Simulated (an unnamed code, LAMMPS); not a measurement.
**Forces and charges in glassy 72SiO2-17Al2O3-6BaO-6ZnO (mol %) (116 atoms)**

Wanted: forces, charges and levels of glassy 72SiO2-17Al2O3-6BaO-6ZnO (mol %) (116 atoms).

Program: the unnamed code. Level of theory: Kohn-Sham DFT, PBE, PAW (set soft_2), plane waves. Results are calculated unless marked as measured.

**1. The structure**

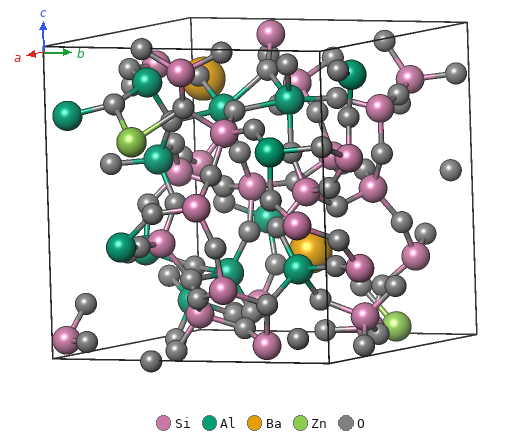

The starting structure, seen slightly off an axis (silicon pink, aluminium teal, barium orange, zinc green, oxygen grey). Bonds to atoms that aren't drawn are left out. Some periodic images of atoms are drawn too.

The cell holds 116 atoms: 26 Si, 12 Al, 2 Ba, 2 Zn and 74 O. Its edges and angles: a = 11.087 Å, b = 11.087 Å, c = 11.087 Å, α = 90.0°, β = 90.0°, γ = 90.0°. 116 atoms (26 Si, 12 Al, 2 Ba, 2 Zn, 74 O) placed at random at 3.22 g/cm³, melted at 4000 K for 10 ps at fixed volume with the Morse and Coulomb pair potential with partial charges (Pedone, Malavasi, Menziani, Cormack and Segre, J. Phys. Chem. B 110, 11780 (2006)). Quenched from 4000 K to 300 K at 50 K/ps and fixed volume, held 5 ps.

Before any run, some limits are plain. The quench rate of 50 K/ps is many orders above laboratory rates, so the cell is likely richer in defects and strain than a real sample. The network of bonds at the start is that of the classical potential that made the cell, and needn't be the one that DFT or experiment would give. Only the Γ point is sampled, in a cell whose shortest periodic width is 11 Å. The levels lack spin–orbit coupling, which is large for the heavy elements here.

**2. The classical run that made the cell**

A classical potential supplies the starting structure, since it reaches far longer times than DFT.

This step: classical MD, Morse and Coulomb pair potential with partial charges (Pedone, Malavasi, Menziani, Cormack and Segre, J. Phys. Chem. B 110, 11780 (2006)) (LAMMPS 22 Jul 2025 - Update 4).

in.lmp reads:

```
# melt-quench of Si26Al12Ba2Zn2O74
units metal
atom_style charge
boundary p p p
region box block 0 11.0867 0 11.0867 0 11.0867
create_box 5 box
mass 1 28.0850   # Si
mass 2 26.9815   # Al
mass 3 137.3270   # Ba
mass 4 65.3800   # Zn
mass 5 15.9990   # O
create_atoms 1 random 26 472057 NULL overlap 1.5 maxtry 2000
create_atoms 2 random 12 472064 NULL overlap 1.5 maxtry 2000
create_atoms 3 random 2 472071 NULL overlap 1.5 maxtry 2000
create_atoms 4 random 2 472078 NULL overlap 1.5 maxtry 2000
create_atoms 5 random 74 472085 NULL overlap 1.5 maxtry 2000
pair_style hybrid/overlay pedone 5.5 coul/long 8.0
pair_coeff * * coul/long
pair_coeff 1 5 pedone 0.340554 2.006700 2.100000 1   # Si-O
pair_coeff 2 5 pedone 0.361581 1.900442 2.164818 0.9   # Al-O
pair_coeff 3 5 pedone 0.065011 1.547596 3.393410 5   # Ba-O
pair_coeff 4 5 pedone 0.001221 3.150679 2.851850 1   # Zn-O
pair_coeff 5 5 pedone 0.042395 1.379316 3.618701 22   # O-O
set type 1 charge 2.4
set type 2 charge 1.8
set type 3 charge 1.2
set type 4 charge 1.2
set type 5 charge -1.2
kspace_style pppm 1.0e-4
neigh_modify delay 0 every 1 check yes
thermo_style custom step time temp pe press density
thermo_modify norm yes
timestep 0.002
thermo 100
# [... 15 lines left out ...]
fix md all nvt temp 4000 300 0.2
run 37000 post no
unfix md
thermo 1250
fix md all nvt temp 300 300 0.2
run 2500 post no
unfix md
write_dump all custom glass.dump id type xs ys zs modify sort id
```

Command:

```bash
lmp -in in.lmp -log none -nocite
```

Numbers of over 12 decimals in the logs are rounded to 6 here.

The program printed:

```text
LAMMPS (22 Jul 2025 - Update 4)
Created orthogonal box = (0 0 0) to (11.0867 11.0867 11.0867)
Created 26 atoms
Created 12 atoms
Created 2 atoms
Created 2 atoms
Created 74 atoms
PPPM initialization ...
  G vector (1/distance) = 0.38072456
  grid = 12 12 12
  estimated relative force accuracy = 7.047376e-05
   Step          Time           Temp          PotEng         Press         Density
         0   0              0             -2.8305636      703836.68      3.2210186
        91   0.182          0             -15.848247      26429.746      3.2210186
Minimization stats:
  Stopping criterion = energy tolerance
  Energy initial, next-to-last, final =
     -2.83056361613886  -15.8470629983159   -15.848246603076
  Force two-norm initial, final = 360.69493 2.5310727
  Iterations, force evaluations = 91 123
   Step          Time           Temp          PotEng         Press         Density
         0   0              4000          -15.848247      73034.979      3.2210186
       500   1              2034.4384     -15.617942      46883.222      3.2210186
      1000   2              1927.1613     -15.648896      52697.718      3.2210186
   Step          Time           Temp          PotEng         Press         Density
      1000   2              1927.1613     -15.648896      52697.718      3.2210186
      1666   3.332          4552.3341     -15.268423      103395.11      3.2210186
      2499   4.998          4338.1544     -15.31218       101113.47      3.2210186
      3332   6.664          3443.6837     -15.362293      126300.99      3.2210186
      4165   8.33           4096.0471     -15.361936      49978.114      3.2210186
      4998   9.996          3913.949      -15.291431      86863.438      3.2210186
      5831   11.662         3791.5685     -15.249239      104701.65      3.2210186
[... 1 line left out ...]
   Step          Time           Temp          PotEng         Press         Density
[... 12 lines left out ...]
   Step          Time           Temp          PotEng         Press         Density
     43000   86             278.9873      -15.93894       29769.818      3.2210186
     43750   87.5           302.96335     -15.942527      28862.093      3.2210186
     45000   90             269.98187     -15.939386      38148.396      3.2210186
     45500   91             301.8706      -15.939984      28717.45       3.2210186
```

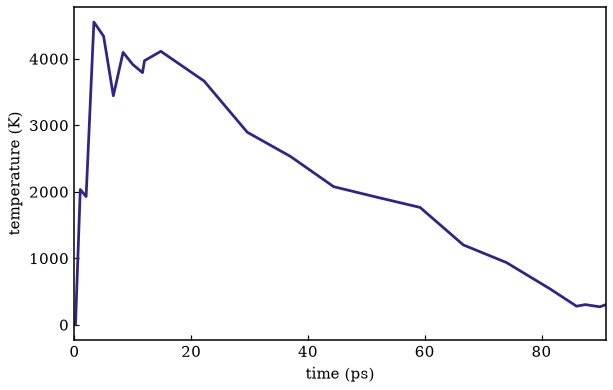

Temperature, plotted against time.

**3. Plane-wave single point**

One self-consistent run at the given positions yields energy and forces.

input.yaml reads:

```yaml
crystal:
  lattice:
    - [11.0867, 0.0, 0.0]
    - [0.0, 11.0867, 0.0]
    - [0.0, 0.0, 11.0867]
  atoms:
    - { symbol: Si, position: [0.40673, 0.89359, 0.7606] }
    - { symbol: Si, position: [0.37715, 0.49067, 0.98967] }
    - { symbol: Si, position: [0.71934, 0.94286, 0.63085] }
    - { symbol: Si, position: [0.26999, 0.76199, 0.04247] }
    - { symbol: Si, position: [0.9458, 0.46552, 0.91788] }
    - { symbol: Si, position: [0.94714, 0.50806, 0.48508] }
    - { symbol: Si, position: [0.97427, 0.88505, 0.43672] }
    - { symbol: Si, position: [0.71791, 0.38611, 0.1232] }
    - { symbol: Si, position: [0.76168, 0.9937, 0.2827] }
    - { symbol: Si, position: [0.38223, 0.14531, 0.54302] }
    - { symbol: Si, position: [0.19784, 0.894, 0.26748] }
    - { symbol: Si, position: [0.13239, 0.85804, 0.82747] }
    - { symbol: Si, position: [0.11293, 0.07916, 0.54194] }
    - { symbol: Si, position: [0.91645, 0.00765, 0.05163] }
    - { symbol: Si, position: [0.18192, 0.47593, 0.81498] }
    - { symbol: Si, position: [0.60433, 0.7238, 0.5088] }
    - { symbol: Si, position: [0.05778, 0.24933, 0.09252] }
    - { symbol: Si, position: [0.72027, 0.62665, 0.02545] }
    - { symbol: Si, position: [0.20811, 0.60986, 0.58578] }
    - { symbol: Si, position: [0.70393, 0.24613, 0.34532] }
    - { symbol: Si, position: [0.90219, 0.57192, 0.21795] }
    - { symbol: Si, position: [0.79251, 0.53443, 0.71078] }
    - { symbol: Si, position: [0.353, 0.83039, 0.49807] }
    - { symbol: Si, position: [0.50415, 0.86868, 0.1022] }
    - { symbol: Si, position: [0.39978, 0.41921, 0.50168] }
    - { symbol: Si, position: [0.50448, 0.14124, 0.89809] }
    - { symbol: Al, position: [0.54148, 0.40011, 0.76436] }
    - { symbol: Al, position: [0.75264, 0.23956, 0.86607] }
    - { symbol: Al, position: [0.66231, 0.71746, 0.2661] }
    - { symbol: Al, position: [0.49101, 0.0751, 0.30161] }
    - { symbol: Al, position: [0.6312, 0.20588, 0.60722] }
    - { symbol: Al, position: [0.92974, 0.77075, 0.6663] }
    - { symbol: Al, position: [0.99652, 0.25778, 0.36009] }
    - { symbol: Al, position: [0.92842, 0.04172, 0.77228] }
    - { symbol: Al, position: [0.46305, 0.35896, 0.23044] }
    - { symbol: Al, position: [0.31461, 0.1449, 0.12529] }
    - { symbol: Al, position: [0.69067, 0.94637, 0.8956] }
    - { symbol: Al, position: [0.56736, 0.65254, 0.79961] }
    - { symbol: Ba, position: [0.23102, 0.16364, 0.82837] }
    - { symbol: Ba, position: [0.20981, 0.52058, 0.27783] }
    - { symbol: Zn, position: [0.9695, 0.29261, 0.69522] }
    - { symbol: Zn, position: [0.01118, 0.7158, 0.02256] }
    - { symbol: O, position: [0.78642, 0.667, 0.16312] }
    - { symbol: O, position: [0.05868, 0.95537, 0.531] }
    - { symbol: O, position: [0.09142, 0.1497, 0.41928] }
    - { symbol: O, position: [0.44658, 0.01942, 0.8244] }
    - { symbol: O, position: [0.25606, 0.09048, 0.58039] }
    - { symbol: O, position: [0.66163, 0.91544, 0.75612] }
    - { symbol: O, position: [0.06591, 0.86069, 0.32692] }
    - { symbol: O, position: [0.19535, 0.22945, 0.07086] }
    - { symbol: O, position: [0.88231, 0.18717, 0.80714] }
    - { symbol: O, position: [0.67829, 0.28244, 0.73525] }
    - { symbol: O, position: [0.46802, 0.75979, 0.45032] }
    - { symbol: O, position: [0.06311, 0.5434, 0.8854] }
    - { symbol: O, position: [0.6428, 0.11806, 0.89689] }
    - { symbol: O, position: [0.4178, 0.4133, 0.10118] }
    - { symbol: O, position: [0.26229, 0.88414, 0.7913] }
    - { symbol: O, position: [0.71431, 0.07915, 0.5987] }
    - { symbol: O, position: [0.45382, 0.06935, 0.4451] }
    - { symbol: O, position: [0.03099, 0.13195, 0.64906] }
    - { symbol: O, position: [0.82329, 0.03137, 0.15985] }
    - { symbol: O, position: [0.84158, 0.50703, 0.58024] }
    - { symbol: O, position: [0.60674, 0.91706, 0.01992] }
    - { symbol: O, position: [0.31042, 0.6191, 0.03661] }
    - { symbol: O, position: [0.23878, 0.57601, 0.72818] }
    - { symbol: O, position: [0.2251, 0.7847, 0.17427] }
    - { symbol: O, position: [0.83558, 0.44369, 0.18366] }
    - { symbol: O, position: [0.65487, 0.09846, 0.31023] }
    - { symbol: O, position: [0.6491, 0.51004, 0.07326] }
    - { symbol: O, position: [0.84119, 0.24173, 0.34724] }
    - { symbol: O, position: [0.28197, 0.89256, 0.3845] }
    - { symbol: O, position: [0.74515, 0.31217, 0.00676] }
    - { symbol: O, position: [0.06061, 0.98608, 0.84174] }
    - { symbol: O, position: [0.66399, 0.64756, 0.39957] }
    - { symbol: O, position: [0.4545, 0.76434, 0.7966] }
    - { symbol: O, position: [0.92861, 0.76815, 0.5119] }
    - { symbol: O, position: [0.40967, 0.20647, 0.24353] }
    - { symbol: O, position: [0.44623, 0.42806, 0.36261] }
    [... 32 atom lines left out ...]
    - { symbol: O, position: [0.47308, 0.9655, 0.19886] }
    - { symbol: O, position: [0.8662, 0.97608, 0.38202] }
    - { symbol: O, position: [0.41267, 0.89837, 0.61595] }
    - { symbol: O, position: [0.69558, 0.87103, 0.282] }
    - { symbol: O, position: [0.48125, 0.42095, 0.61975] }
    - { symbol: O, position: [0.07247, 0.57176, 0.54809] }
kpoints:
  mp_grid: { grid: [1, 1, 1] }
hamiltonian:
  xc: pbe
scf:
  occupations: { method: fixed }
output:
  forces: true
  stress: true
  populations: true
  dos:
    method: { smearing: { sigma: 0.15 } }
    de: 0.1
    projected: { site_lists: { Al: [Al], Ba: [Ba], O: [O], Si: [Si], Zn: [Zn] } }
  eigenvalues: true
  write_density: true
  write_potential: true
  volumetric_format: npy
```

Command:

```bash
dft run input.yaml --threads 8 --pin off --max-ram 15872MiB --backend cpu --events-out ev --progress --plain --runs-dir out
```

The program printed:

```text
Engine: dft, x86_64-unknown-linux-gnu
Pseudopotentials: kind: paw
Pseudopotential: Si, paw, valence charge 4, recommended cutoff 420 eV (normal), Si.paw
Pseudopotential: Al, paw, valence charge 3, recommended cutoff 420 eV (normal), Al.paw
Pseudopotential: Ba, paw, valence charge 10, recommended cutoff 420 eV (normal), Ba.paw
Pseudopotential: Zn, paw, valence charge 12, recommended cutoff 420 eV (normal), Zn.paw
Pseudopotential: O, paw, valence charge 6, recommended cutoff 420 eV (normal), O.paw
[... 5 lines on functional and potentials left out ...]
Crystal: 116 atoms, lattice volume = 1362.721 Å³
Basis set: ecut = 420 eV, 26745 PW (Γ), exchange–correlation on 150×150×150 points (8 copies of the dense FFT grid, shifted against one another)
Bands: 430, of which v1, the nominal top of the filled ones, is band 314 counted from 1 (313 counted from 0)
Symmetry: 1 space group operations
Space group: P1 (ITA 1), of the structure as read, at distance tolerance 1.1e-4 Å
k-points: 1
[... 11 lines on functional and potentials left out ...]
Initial density: superposition of atomic densities (neutral atoms: chi_scale 0, normalization atom), corrected by the library's trained network
Initial wavefunctions: pseudopotential atomic-orbital guess
Functional: x = pbe(κ = 0.804, μ = 0.219515), c = pbe(β = 0.066725)
SCF iter   1: F=—  HF=-83625.772572 eV  |F-HF|=—  |Δ(HF+E_count)|=         —  Δρ=2.46e-3  dr2=1.13e-1  ethr=1.77e-3  ⟨swp⟩=5.0  Hψ=1688  notcnv=0  defer=114
preconditioner: auto → Resta (q_TF=auto, 2.398 Å⁻¹)  ε∞=3.5  [insulator: Δε(μ)=3.601 eV  Ē_g=16.049 eV  n_scr=304 (ndim 8)  ℏωp=25.2 eV  f_vac=0.070  ε∞_Penn≈3.5]
SCF iter   2: F=—  HF=-83625.771697 eV  |F-HF|=—  |Δ(HF+E_count)|=   8.75e-4  Δρ=1.29e-3  dr2=2.96e-2  ethr=1.80e-5  ⟨swp⟩=2.0  Hψ=707  notcnv=0  defer=114
SCF iter   3: F=—  HF=-83625.772712 eV  |F-HF|=—  |Δ(HF+E_count)|=   1.02e-3  Δρ=5.82e-4  dr2=7.40e-3  ethr=4.72e-6  ⟨swp⟩=2.0  Hψ=563  notcnv=0  defer=114
SCF iter   4: F=—  HF=-83625.771872 eV  |F-HF|=—  |Δ(HF+E_count)|=   8.40e-4  Δρ=1.87e-4  dr2=5.20e-4  ethr=1.18e-6  ⟨swp⟩=2.0  Hψ=564  notcnv=0  defer=114
SCF iter   5: F=—  HF=-83625.771962 eV  |F-HF|=—  |Δ(HF+E_count)|=   9.00e-5  Δρ=1.13e-4  dr2=1.47e-4  ethr=8.27e-8  ⟨swp⟩=2.0  Hψ=562  notcnv=0  defer=113
SCF iter   6: F=—  HF=-83625.771943 eV  |F-HF|=—  |Δ(HF+E_count)|=   1.91e-5  Δρ=3.43e-5  dr2=1.45e-5  ethr=2.34e-8  ⟨swp⟩=2.0  Hψ=565  notcnv=0  defer=110
SCF iter   7: F=—  HF=-83625.769526 eV  |F-HF|=—  |Δ(HF+E_count)|=   2.42e-3  Δρ=1.51e-5  dr2=2.43e-6  ethr=2.31e-9  ⟨swp⟩=2.0  Hψ=742  notcnv=0  defer=110
SCF iter   8: F=—  HF=-83625.769528 eV  |F-HF|=—  |Δ(HF+E_count)|=   1.52e-6  Δρ=6.89e-6  dr2=5.34e-7  ethr=3.88e-10  ⟨swp⟩=2.0  Hψ=633  notcnv=0  defer=110
SCF iter   9: F=-83625.769528 eV  HF=-83625.769528 eV  |F-HF|=1.33e-8  |Δ(HF+E_count)|=   3.41e-7  Δρ=2.46e-6  dr2=7.82e-8  ethr=1.59e-11  ⟨swp⟩=22.0  Hψ=4492  notcnv=0
SCF 1 converged in 9 iterations: F = -83625.769528 eV  dr2 = 7.82e-8
  greatest PAW one-centre occupation: 0.993 electrons in one spin orbital (limit 2), on the Zn atom at site 40 (counted from 0), in its partial waves of l = 2
SCF converged after 9 iterations
Free energy (F): -83625.769528 eV
Harris-Foulkes:  -83625.769528 eV  (|F-HF|=1.33e-8)
Internal energy: -83625.769528 eV  (E = F + TS)
E sigma→0 (E₀):  -83625.769528 eV
Fermi energy:    5.223924 eV
--- Per-component energies (eV) ---
  E_band       = -1563.816453
  E_kinetic    = 15368.928358
  E_local      = -39455.777122  (includes V_loc(G=0)·N_el)
  E_nonlocal   = 5680.556810
  E_hartree    = 14798.893682
  E_xc         = -8067.847127
  E_vxc        = -9019.478734  (∫ρ·V_xc dr)
  E_paw        = -44844.801540  (= ΣΔE_a)
  E_vpaw       = -3736.015685  (= ΣTr[D̂ρ^β])
  E_aug_tail   = 0.189235  (compensation charges beyond the density's cutoff)
  E_ewald      = -27105.911824
  E_smearing   = -0.000000  (= −TS)
  E_closure    = 0.000000  (closes the sum)
  Σ components = -83625.769528   (vs F -83625.769528, Δ=0.00e0)
--- Forces (eV/Å), atoms counted from 1 ---
  atom   1  Si     0.08647902    -1.01900822     0.38169960
  atom   2  Si     0.80959243     2.90053975    -2.30605438
  atom   3  Si     1.35947640    -1.06969667    -0.39082329
  atom   4  Si     1.64258096    -1.37691851    -0.70523233
  atom   5  Si     0.53172989     0.66159452     2.88784528
  atom   6  Si     2.73686494    -0.23301943     1.98988138
  atom   7  Si    -1.21192872     0.19560302    -0.80795047
  atom   8  Si     1.09195871     2.71526270    -2.34331573
  atom   9  Si     0.60836099    -1.12445477     0.34071117
  atom  10  Si     0.68880511     2.51852641    -2.02922730
  atom  11  Si    -0.84776809     1.51726583     0.02447913
  atom  12  Si    -2.11036669     1.42890060     0.09771318
  atom  13  Si     1.23560783     4.34895074    -0.48255528
  atom  14  Si    -0.78704414    -3.94318008    -0.12826767
[...]
atom 115  O      0.55746208     0.90003822     0.58951372
  atom 116  O     -1.01835596     0.18054947    -0.72450354
  max |Σ_I F_I| component: 2.59e-4 eV/Å
--- Stress (GPa, compression-positive) ---
       12.285208       1.506570      -2.296602
        1.506569       8.421640       1.323243
       -2.296610       1.323243      13.414049
  P = ⅓ Tr σ = 11.3736 GPa (113.736 kbar)
--- Band table (eV) ---
  k-point 0: bands = ["-22.1477", "-20.7393", "-16.4585", "-15.8681", [... 414 levels ...], "15.3425", "15.3694", "15.3786", "15.3998", "15.4626", "15.4810", "15.5011", "15.5339", "15.5609", "15.5893", "15.6408", "15.6473"]
--- Löwdin populations: 116 sites ---
  site symbol       q [e]
     0     Si      2.2681
     1     Si      2.2347
     2     Si      2.2422
[...]
115      O      6.7903
  spilling = 0.011947 (of n_electrons = 628.000000)
```

Wall time 8.4 s (8 threads of Intel Xeon Platinum 8488C (Sapphire Rapids), shared host); peak memory 2.2 GiB; 60 s of CPU time.

In the SCF lines HF is the Harris–Foulkes energy and dr2 the Hartree energy of the density residual, in eV; the loop may stop once dr2 is under the threshold and the program's other checks hold. Hψ counts applications of the Hamiltonian.

Numbers from this run:

```
free energy                                      : -83625.7695 eV
free energy per atom                             : -720.9118 eV/atom
SCF cycles                                       : 9
pressure                                         : 11.37 GPa
r.m.s. force component                           : 1.329 eV/Å
longest force                                    : 5.303 eV/Å
Fermi energy                                     : 5.224 eV
gap (highest filled to lowest empty level) : 3.536 eV
spilling of the projection                       : 0.01195
```

Length of the force by element:

| element | coordination | atoms | mean length of the force (eV/Å) | spread | least | most |
| --- | --- | --- | --- | --- | --- | --- |
| Al | all | 12 | 2.05 | 1.00 | 0.942 | 3.78 |
| Ba | all | 2 | 0.568 | 0.0933 | 0.475 | 0.662 |
| O | all | 74 | 1.84 | 0.949 | 0.447 | 5.30 |
| Si | all | 26 | 2.77 | 1.10 | 0.679 | 4.99 |
| Zn | all | 2 | 1.04 | 0.231 | 0.806 | 1.27 |

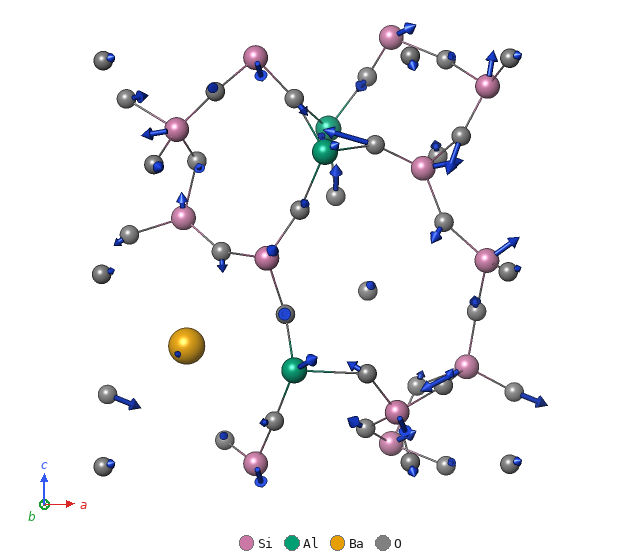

Forces as arrows; the longest in the cell is 5.30 eV/Å. Drawn is a slice 4 Å thick, seen along the normal of the ac plane. Bonds to atoms that aren't drawn are left out.

Löwdin charges by element (they lack the spilled electrons, 0.065 e an atom on average):

| element | coordination | atoms | mean charge (e) | spread | least | most |
| --- | --- | --- | --- | --- | --- | --- |
| Al | all | 12 | 1.35 | 0.0302 | 1.30 | 1.40 |
| Ba | all | 2 | 1.92 | 0.0047 | 1.91 | 1.92 |
| O | all | 74 | -0.826 | 0.0491 | -1.00 | -0.743 |
| Si | all | 26 | 1.75 | 0.0202 | 1.70 | 1.79 |
| Zn | all | 2 | 1.53 | 0.0029 | 1.53 | 1.53 |

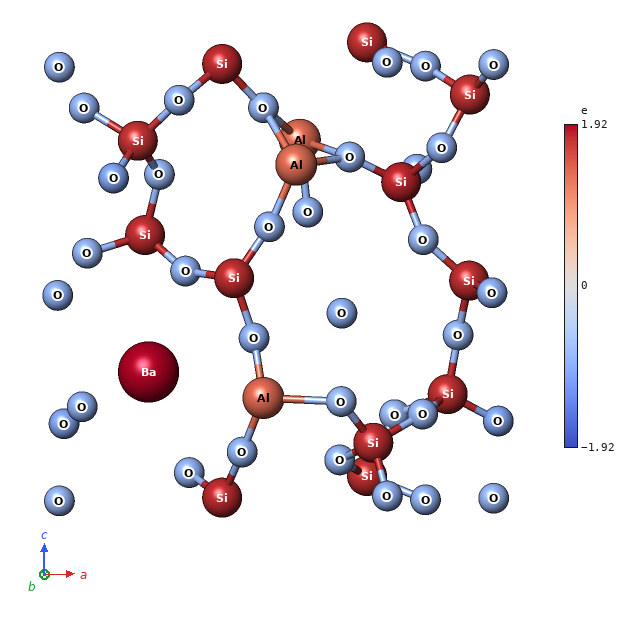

Atoms coloured by Löwdin charge. Drawn is a slice 4 Å thick, seen along the normal of the ac plane. Bonds to atoms that aren't drawn are left out.

States in the cell by windows of 1 eV, zero at the Fermi level; the larger projections on atomic orbitals stand beside the total:

| from (eV) | to (eV) | total | O p | Si p | Zn d |
| --- | --- | --- | --- | --- | --- |
| -14 | -13 | 0.0 | 0.0 | 0.0 | 0.0 |
| -13 | -12 | 6.0 | 0.1 | 0.0 | 0.0 |
| -12 | -11 | 5.9 | 0.2 | 0.1 | 0.0 |
| -11 | -10 | 3.6 | 2.3 | 0.2 | 0.0 |
| -10 | -9 | 12.8 | 8.7 | 0.7 | 0.0 |
| -9 | -8 | 16.4 | 11.4 | 1.2 | 0.1 |
| -8 | -7 | 22.4 | 16.4 | 2.5 | 0.3 |
| -7 | -6 | 44.1 | 32.2 | 5.1 | 2.4 |
| -6 | -5 | 55.1 | 35.8 | 4.6 | 10.1 |
| -5 | -4 | 58.4 | 45.6 | 3.5 | 4.0 |
| -4 | -3 | 66.9 | 58.4 | 2.4 | 1.4 |
| -3 | -2 | 73.6 | 67.8 | 1.7 | 0.8 |
| -2 | -1 | 73.6 | 69.3 | 1.1 | 0.7 |
| -1 | 0 | 36.0 | 34.4 | 0.4 | 0.1 |
| 0 | 1 | 1.3 | 1.2 | 0.0 | 0.0 |
| 1 | 3 | 0.0 | 0.0 | 0.0 | 0.0 |
| 3 | 4 | 2.4 | 0.1 | 0.1 | 0.0 |
| 4 | 5 | 10.8 | 0.9 | 0.8 | 0.0 |

With fixed occupations the program's Fermi level is the highest filled level; weight inside the gap is the broadening of levels at its edges.

Between -26 and -14 eV lie 149 more states.

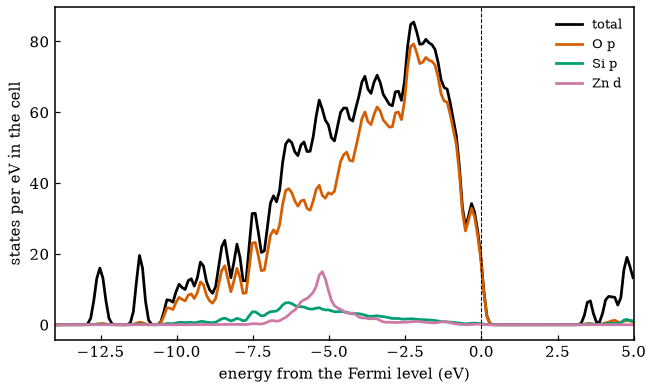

Total and projected density of states, with the broadening of the input.

The levels nearest the highest filled one (over half full), pooled over k-points and spins:

| level less the highest filled one (eV) | occupation |
| --- | --- |
| -0.315 | 2 |
| -0.293 | 2 |
| -0.233 | 2 |
| -0.137 | 2 |
| -0.0703 | 2 |
| 0 | 2 |
| 3.54 | 0 |
| 4.12 | 0 |
| 4.36 | 0 |
| 4.72 | 0 |
| 4.72 | 0 |
| 4.86 | 0 |

(Part 1 of 2 ends here.)

[Logs are printed without paths, hosts, clocks, repeated set-up lines and the standing remarks that a program may print on its own settings, such as how far it seeks lower states.]

[Hosts, paths, dates, database ids (printed as entryN), source tags and the programs' standing remarks are cut or masked in the printed files.]
